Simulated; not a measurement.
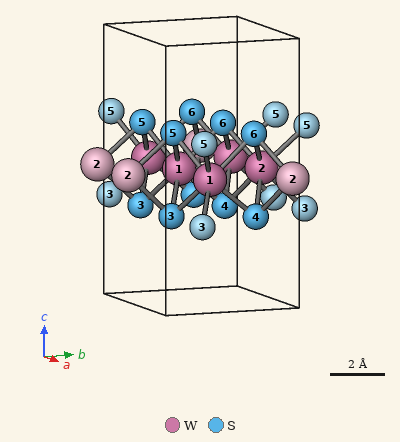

**Figure 1.** The input geometry (ball-and-stick view of the 2 × 1 repeat of the cell, with the vacuum cut short, seen slightly off an axis; neighbours outside the cell are drawn fainter; atoms are numbered from 1 in the order of the input). An atom can appear more than once, as a periodic image. Near neighbours in the periodic cell (some may lie outside the picture): W has 6 S at 2.36 to 2.40 Å; S has 3 W at 2.36 to 2.40 Å.

# Single-point calculation, with input and output: WS2

The run: single-point calculation of WS2 (6 atoms in the cell). Method and program: DFT LDA+D3(BJ), scalar-relativistic, plane waves, PAW, PAW set soft_1, no spin polarisation.

The structure derives from a Materials Project entry. Figures and captions count atoms from 1; the log counts them from 0 in places.

Log
```
Warning: [file] the record states the generating functional pbe (its physics header spells it `PBE`), which answers neither for hamiltonian.xc's functional nor for the lda family's — results may be inconsistent (PPs are generated against a specific XC)
Warning: [file] the record states the generating functional pbe (its physics header spells it `PBE`), which answers neither for hamiltonian.xc's functional nor for the lda family's — results may be inconsistent (PPs are generated against a specific XC)
Warning: the engine holds no damping parameters fitted to this dispersion correction and functional, so the run takes those fitted to pbe (hamiltonian.dispersion, under Limitations)
Engine: dft, aarch64-unknown-linux-gnu
Pseudopotentials: kind: paw
Pseudopotential: W, paw, valence charge 14, recommended cutoff 420 eV (normal), [file]
Pseudopotential: S, paw, valence charge 6, recommended cutoff 420 eV (normal), [file]
Functional definition: SPW92
  exchange = slater_x
  correlation = pw_c
Crystal: 6 atoms, lattice volume = 281.787 Å³
Basis set: ecut = 420 eV, 5487 PW (Γ)
Bands: 32, of which v1, the nominal top of the filled ones, is band 26 counted from 1 (25 counted from 0)
Symmetry: 2 space group operations
Space group: P21 (ITA 4), of the structure as read, at distance tolerance 6.6e-5 Å
k-points: 48 of 120 (time reversal used)
Non-local potential: W, projectors of the file, l = 0: 3, l = 1: 2, l = 2: 2, l = 3: 1
Non-local potential: S, projectors of the file, l = 0: 2, l = 1: 2, l = 2: 1
PAW form: soft (Blöchl's): semilocal exchange-correlation on the pseudo side does not see the compensation charge
PAW frozen core: W, regenerated for the run's functional, and the local potential with it (the file was generated under x = pbe(κ = 0.804, μ = 0.2195149727645171), c = pbe(β = 0.06672455060314922))
PAW frozen core: S, regenerated for the run's functional, and the local potential with it (the file was generated under x = pbe(κ = 0.804, μ = 0.2195149727645171), c = pbe(β = 0.06672455060314922))
PAW one-centre angular grid: W, 590 points (default); XC on 64 Gauss nodes
PAW one-centre angular grid: S, 110 points (default); XC on 64 Gauss nodes
Initial density: superposition of atomic densities (neutral atoms: chi_scale 0, normalization atom)
Initial wavefunctions: pseudopotential atomic-orbital guess
Functional: x = slater, c = lda
SCF iter   1: F=—  HF=-23747.692462 eV  |F-HF|=—  |Δ(HF+E_count)|=         —  Δρ=2.71e-2  dr2=2.74e0  ethr=3.10e-3  ⟨swp⟩=11.4  Hψ=9917  notcnv=0
preconditioner: auto → Resta (q_TF=auto, 2.059 Å⁻¹)  ε∞=3.3  [insulator: Δε(μ)=2.116 eV  Ē_g=8.810 eV  σ=0.050 eV  W_gap=1.00  n_scr=30 (ndim 8)  ℏωp=13.3 eV  f_vac=0.598  D(μ)=0.00/eV (n_scr^D=0)  ε∞_Penn≈3.3  vacuum switching on, ρ_ref=5.6e-3 e/Å³]
SCF iter   2: F=—  HF=-23746.856956 eV  |F-HF|=—  |Δ(HF+E_count)|=   8.36e-1  Δρ=1.17e-2  dr2=4.69e-1  ethr=3.10e-3  ⟨swp⟩=2.5  Hψ=2806  notcnv=0  defer=74
SCF iter   3: F=—  HF=-23746.730914 eV  |F-HF|=—  |Δ(HF+E_count)|=   1.26e-1  Δρ=4.18e-3  dr2=9.65e-2  ethr=9.01e-4  ⟨swp⟩=3.9  Hψ=3331  notcnv=0  defer=74
SCF iter   4: F=—  HF=-23746.717650 eV  |F-HF|=—  |Δ(HF+E_count)|=   1.33e-2  Δρ=1.75e-3  dr2=1.48e-2  ethr=1.86e-4  ⟨swp⟩=3.0  Hψ=2509  notcnv=0  defer=74
SCF iter   5: F=—  HF=-23746.715855 eV  |F-HF|=—  |Δ(HF+E_count)|=   1.79e-3  Δρ=5.45e-4  dr2=1.85e-3  ethr=2.85e-5  ⟨swp⟩=2.1  Hψ=2345  notcnv=0  defer=72
SCF iter   6: F=—  HF=-23746.715802 eV  |F-HF|=—  |Δ(HF+E_count)|=   5.36e-5  Δρ=7.03e-5  dr2=3.35e-5  ethr=3.56e-6  ⟨swp⟩=2.1  Hψ=2158  notcnv=0  defer=72
SCF iter   7: F=—  HF=-23746.715860 eV  |F-HF|=—  |Δ(HF+E_count)|=   5.89e-5  Δρ=2.58e-5  dr2=3.22e-6  ethr=6.45e-8  ⟨swp⟩=2.9  Hψ=3053  notcnv=0  defer=72
SCF iter   8: F=—  HF=-23746.715860 eV  |F-HF|=—  |Δ(HF+E_count)|=   8.71e-9  Δρ=9.87e-6  dr2=5.10e-7  ethr=6.20e-9  ⟨swp⟩=2.4  Hψ=2550  notcnv=0  defer=72
SCF iter   9: F=-23746.715860 eV  HF=-23746.715860 eV  |F-HF|=7.31e-9  |Δ(HF+E_count)|=   6.93e-8  Δρ=2.18e-6  dr2=2.20e-8  ethr=1.92e-10  ⟨swp⟩=21.5  Hψ=15074  notcnv=0
SCF 1 converged in 9 iterations: F = -23746.715860 eV  dr2 = 2.20e-8
  greatest PAW one-centre occupation: 0.999 electrons in one spin orbital (limit 2), on the W atom at site 1 (counted from 0), in its partial waves of l = 0
WARN: The output density's exchange-correlation potential varies sharply where the density is thin. Do not read a vacuum level from v_tot or v_xc, or from such a field of the output density. On a cell that repeats whose density bears no net charge and no dipole along the vacuum's axis use v_es (v_loc + v_h of the components); under efield.dipole_correction with no amplitude use v_es + v_field, which holds any external_charges[].barrier, or the levels of the report's work_function block, which leave it out; under a non-zero efield.amplitude the vacuum is tilted and has no level; on a cell that repeats and bears such a dipole with no correction it is tilted too, and efield.dipole_correction with no amplitude gives each side of its ramp a level where efield: is served; in a cell that repeats whose density bears a net charge (total_charge, or a fill off its count) it is curved and has none; of a slab under crystal.periodic whose density bears no net charge use v_es, which has a level on each side, short of where the two are joined; of another it falls or rises all the way out and has none; of a slab beside external_charges read slab_vacuum_level instead, which it has where they leave it neutral. The grid or the basis barely resolves most such structure, and the values can differ between equally converged runs; as a rule a tighter scf.convergence.dr2_threshold does not remove it. Where the density itself ripples (under the LDA too) a higher basis.ecutwfc lessens it. The files hold the spikes' plane waves up to the density's cutoff. Files: v_tot_of_output_density and the like, and their columns of v_z.tsv (output.write_potential); v_xc_of_output_density and the like, and their columns of v_comp_z.tsv (output.write_potential_components). Measured: with its Gaussian average of σ = 0.25 Å subtracted twice, the exchange-correlation potential is over 0.1 eV at 100 of the grid points where the equally averaged density (valence and model cores) is under 1e-3 e/Å³, and 0.208 eV at the most among them, at an averaged density of 1.5e-5 e/Å³. The input density's (outcome.potential() and, of a run that writes arrays, v_tot and v_xc) is over 0.1 eV, so measured, at 100 points of its own thin density, 0.208 eV at the most. See output.write_potential in the manual, Limitations
SCF converged after 9 iterations
Free energy (F): -23746.715860 eV
Harris-Foulkes:  -23746.715860 eV  (|F-HF|=7.31e-9)
Internal energy: -23746.715860 eV  (E = F + TS)
E sigma→0 (E₀):  -23746.715860 eV
Fermi energy:    1.369814 eV
--- Per-component energies (eV) ---
  E_band       = -928.945106
  E_kinetic    = 1278.794902
  E_local      = -25851.460662  (includes V_loc(G=0)·N_el)
  E_nonlocal   = 104.041478
  E_hartree    = 12357.789128
  E_xc         = -888.287515
  E_vxc        = -799.650691  (∫ρ·V_xc dr)
  E_paw        = -18957.077670  (= ΣΔE_a)
  E_vpaw       = -376.229901  (= ΣTr[D̂ρ^β])
  E_aug_tail   = 0.000299  (compensation charges beyond the density's cutoff)
  E_ewald      = 8210.251470
  E_disp       = -1.946579  (pairwise vdW)
  E_core_change = 1.179289  (= ΣΔE_core)
  E_smearing   = -0.000000  (= −TS)
  E_closure    = -0.000000  (closes the sum)
  Σ components = -23746.715860   (vs F -23746.715860, Δ=0.00e0)
--- Forces (eV/Å), atoms counted from 1 ---
  atom   1  W      0.22854519    -0.00002821     0.76454093
  atom   2  W     -0.22854519    -0.00002821    -0.76454093
  atom   3  S      0.03918392     0.09770780     0.07680843
  atom   4  S     -0.03721217    -0.09769063    -0.03254237
  atom   5  S      0.03721217    -0.09769063     0.03254237
  atom   6  S     -0.03918392     0.09770780    -0.07680843
  max |Σ_I F_I| component: 2.21e-5 eV/Å
--- Stress (GPa, compression-positive) ---
       -0.034850      -0.000000      -0.019291
       -0.000000       0.088108       0.000000
       -0.019291       0.000000      -0.142730
  P = ⅓ Tr σ = -0.0298 GPa (-0.298 kbar)
--- Band table (eV; the first three rows and the last of 48) ---
  k-point 0: bands = ["-73.4146", "-73.3897", "-37.9291", "-37.7383", "-37.6541", "-37.5871", "-37.4835", "-37.4826", "-14.6693", "-12.9255", "-12.2209", "-12.0589", "-6.3968", "-6.2781", "-5.0413", "-4.2098", "-3.0771", "-2.4645", "-2.4518", "-1.9460", "-1.8414", "-1.1428", "-1.1304", "-0.6912", "-0.5489", "0.1183", "3.3566", "3.4676", "3.5774", "3.6763", "3.7241", "3.9231"]
  k-point 1: bands = ["-73.4146", "-73.3897", "-37.9291", "-37.7383", "-37.6541", "-37.5871", "-37.4835", "-37.4826", "-14.6693", "-12.9255", "-12.2209", "-12.0589", "-6.3968", "-6.2781", "-5.0413", "-4.2098", "-3.0771", "-2.4645", "-2.4518", "-1.9460", "-1.8414", "-1.1428", "-1.1305", "-0.6912", "-0.5490", "0.1183", "3.3566", "3.4676", "3.5774", "3.6762", "3.7241", "3.9230"]
  k-point 2: bands = ["-73.4129", "-73.3914", "-37.9004", "-37.7325", "-37.6600", "-37.5806", "-37.5137", "-37.4896", "-14.5406", "-12.8854", "-12.4367", "-12.1292", "-6.1687", "-6.1253", "-4.8609", "-4.1635", "-2.9878", "-2.7749", "-2.3211", "-2.3069", "-1.7895", "-1.3364", "-0.9960", "-0.7675", "-0.7480", "0.0904", "3.2348", "3.3476", "3.3920", "3.5300", "3.5744", "3.7832"]
  k-point 47: bands = ["-73.3897", "-73.3897", "-37.9290", "-37.9290", "-37.6537", "-37.6537", "-37.5881", "-37.5881", "-12.2293", "-12.2293", "-12.0672", "-12.0672", "-6.4047", "-6.4047", "-5.0618", "-5.0618", "-4.1936", "-4.1936", "-3.0902", "-3.0902", "-1.8625", "-1.8625", "-0.6854", "-0.6854", "-0.5538", "-0.5538", "3.5382", "3.5382", "3.8591", "3.8591", "4.5640", "4.5640"]
```

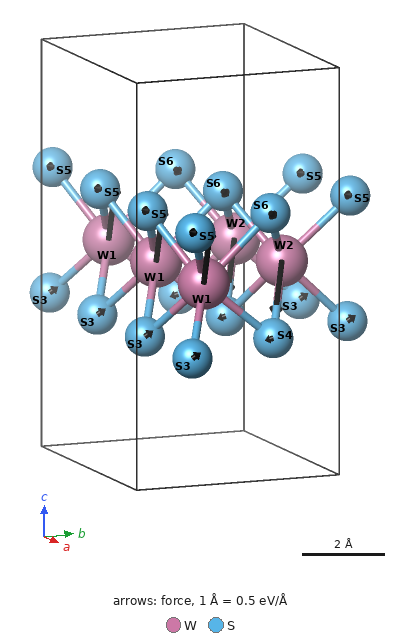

**Figure 2.** Forces on the atoms as black arrows (ball-and-stick view of the 2 × 1 repeat of the cell, with the vacuum cut short, seen slightly off an axis; bonded neighbours outside the cell are drawn too; atoms are numbered from 1 in the order of the input). The largest act on W1, W2 (0.80 eV/Å). The geometry is not a stationary point of this energy.

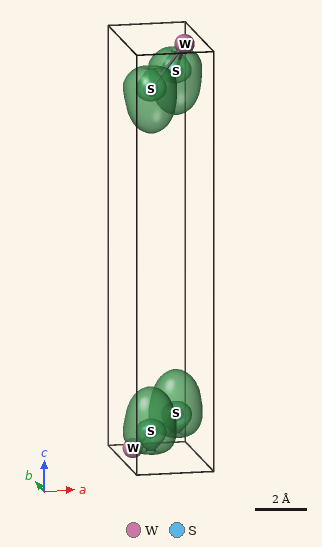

**Figure 3.** Isosurface of the ELF at 0.7 (green), seen slightly off an axis. Only the valence region is drawn (cores and ρ < 0.01 e/Å³ removed). Sticks mark near contacts. The outline is the cell set on symmetry axes. Profiles from the grid: W–S (2.36 Å): the ELF is about 0.50 at the midpoint. W–S (2.40 Å): the ELF is about 0.45 at the midpoint. The fields are those of the smooth PAW valence density.

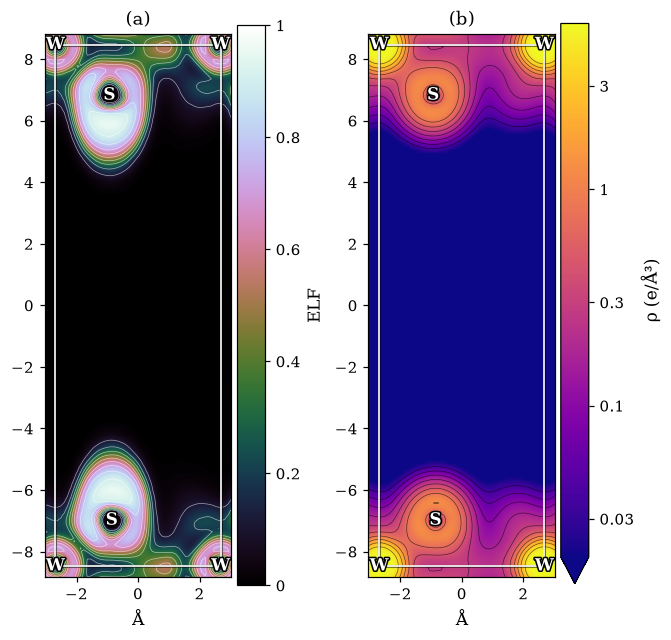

**Figure 4.** (a) ELF; (b) valence charge density (pseudo) on the (100) plane of the conventional cell. W–S (2.36 Å): the density is about 0.69 e/Å³ at the midpoint; the ELF is about 0.50 at the midpoint. W–S (2.40 Å): the density is about 0.64 e/Å³ at the midpoint; the ELF is about 0.45 at the midpoint. The density dies away to nearly zero in the voids. The strong features right at W lie inside the PAW spheres (semicore, d or f shells) and say nothing about bonding.

This output came from the following input.

The input
```yaml
crystal:
  lattice:
    - [3.098772652, 0.0, 0.0]
    - [0.0, 5.3672316744, 0.0]
    - [0.0, 0.0, 16.942628177]
  atoms:
    - { symbol: W, position: [-0.0060669181, 0.3333333333, -0.0031400087] }
    - { symbol: W, position: [0.5060669181, 0.8333333333, 0.0031400087] }
    - { symbol: S, position: [0.494298489, 0.1596293281, 0.9062609272] }
    - { symbol: S, position: [0.005701511, 0.6737040053, 0.9088830822] }
    - { symbol: S, position: [0.494298489, 0.1737040053, 0.0911169178] }
    - { symbol: S, position: [0.005701511, 0.6596293281, 0.0937390728] }
basis:
  ecutwfc: 420
kpoints:
  mp_grid: { grid: [10, 6, 2] }
hamiltonian:
  xc: lda
  pseudopotentials: { kind: paw, paw: { folder: soft_1 } }
  dispersion: d3bj
scf:
  occupations: { method: gaussian, width: 0.05 }
output:
  forces: true
  stress: true
  eigenvalues: true
  write_density: true
  write_potential: true
  elf: true
  volumetric_format: npy
```

Command:
```bash
dft run input.yaml --threads 2 --pin off --max-ram 4096MiB --backend cpu --events-out ev --progress --plain --runs-dir out
```

Results in brief

- outcome: converged
- space group (tolerance 0.01 Å): P2₁ (4)
- electrons treated: 52
- free energy: −23746.7159 eV
- Fermi energy: 1.370 eV
- gap on the k-point mesh: 2.03 eV
- pressure: −0.03 GPa
- largest force (length of the vector): 0.798 eV/Å
- hardware: 2 threads of Arm Neoverse N1, 98 GiB of memory available, shared host
- wall time: 46 s (CPU time 91 s)
- peak memory: 0.6 GiB

Remarks

Notes on the run: the PAW datasets were made with another functional; the exchange-correlation potential is rough where the density is thin; the dispersion correction has no parameters fitted for this combination and takes those fitted for PBE. Spin–orbit coupling is left out, which matters for W.
